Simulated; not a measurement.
# Phonons of Sr₃SnO

Sr₃SnO, cubic, space group Pm3̄m (No. 221), with a = 5.092 Å. The phonons were computed with PBEsol by density-functional perturbation theory on 2 × 2 × 2 wavevectors (a plane-wave cutoff of 420 eV and 8 × 8 × 8 k-points), at the computed lattice constants. The density of states beside it is slightly smoothed.

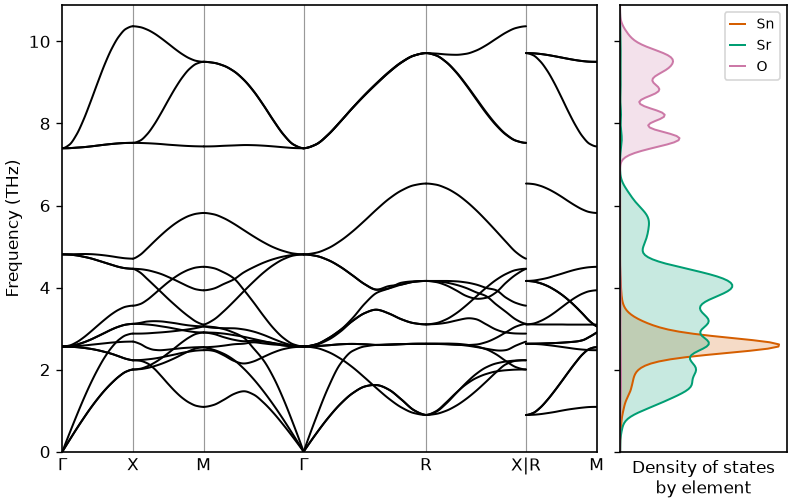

**What is the widest gap in the spectrum on these lines?** It runs from 6.54 to 7.40 THz, with 12 branches below it.

**What do the slopes of the acoustic branches at Γ tell?** The slopes of the acoustic branches next to Γ give speeds of sound towards X of 2.8 km/s for the two transverse waves and 4.5 km/s for the longitudinal one.

**Which of the acoustic branches coincide along a line from Γ?** Along Γ–X, for example, the two lowest branches coincide: they are the transverse acoustic pair, which reaches 2.00 THz at X.

**What is the highest frequency on the path, in THz and in meV?** 10.37 THz, which is 42.9 meV.

Sr has most of the kinetic energy under the gap (about 75 %), O over it (nearly 100 %).

Measured cost: 11 min on 4 threads of Intel Xeon at 2.50GHz (Skylake/Cascade Lake), shared host (DFPT phonons, PBEsol, Sr3SnO, 5 atoms, k-mesh 8×8×8, cutoff 420 eV, q-mesh 2×2×2).
